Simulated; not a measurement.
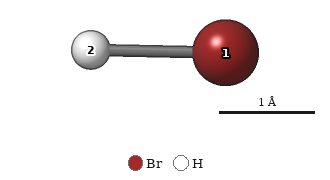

*The input geometry (ball-and-stick view, seen at a tilt; atoms are numbered from 1 in the order of the input).*

# Single-point calculation of HBr

- system: HBr
- method: RKS BHLYP-D4/def2-TZVPP

The geometry comes from this level: PBE0-D4/def2-TZVP.

Input:
```yaml
crystal:
  periodic: [false, false, false]
  atoms:
    - {symbol: Br, position_ang: [-2.517480, 0.268880, 0.452942]}
    - {symbol: H, position_ang: [-2.003801, 1.401456, -0.233608]}
basis:
  gaussian: {orbitals: def2-TZVPP}
hamiltonian: {xc: {name: BHLYP}, dispersion: d4}
```

Hardware: 8 threads of Arm Neoverse V2, 23 GiB of memory available, shared host.

Command:
```bash
dft run in.yaml --threads 8 --pin off --events-out ev --progress --plain --max-ram 19148MiB
```

Output:
```
Functional definition: BHLYP
  name "BHLYP"
  cite "Becke, J. Chem. Phys. 98, 1372 (1993) doi:10.1063/1.464304"
  cite "Becke, Phys. Rev. A 38, 3098 (1988) doi:10.1103/PhysRevA.38.3098"
  cite "Lee, Yang & Parr, Phys. Rev. B 37, 785 (1988) doi:10.1103/PhysRevB.37.785"
  parameter a = 0.5
  exchange = (1 - a)*b88_x + a*exact_x
  correlation = lyp_c
514 factors; their error is unknown
mean field evaluation 1: about -70061.4229 eV, gradient 6.5e0 eV
mean field evaluation 2: about -70061.5353 eV, gradient 4.0e0 eV
mean field evaluation 4: about -70061.5749 eV, gradient 1.4e-1 eV
mean field evaluation 8: about -70062.4803 eV, gradient 1.4e-1 eV
mean field -70062.48031304 eV, -2574.7486614492 hartree, gradient 8.3e-6 eV, S^2 0.000000; 0 other end points of the search recorded, 0 dependent functions left out
reference -70062.48042089 eV, -2574.7486654127 hartree; 18, 18 occupied and 44, 44 virtual orbitals, 514 factors
Total energy: -70062.48828040 eV, -2574.7489542446 hartree
```

Key numbers:

```json
{"quantity": "outcome", "value": "converged"}
{"quantity": "total energy", "value": "−70062.4883 eV"}
{"quantity": "mean-field energy", "value": "−70062.4804 eV"}
{"quantity": "dispersion energy", "value": "−0.0079 eV"}
{"quantity": "SCF solution under orbital rotations", "value": "stable"}
{"quantity": "peak memory", "value": "0.46 GiB"}
```

Time and hardware: the BHLYP-D4/def2-TZVPP run behind this (2 atoms in its input) took 0.2 s of wall time on 8 threads of Arm Neoverse V2. The machine was shared, so the time is rough. The program was a development build.
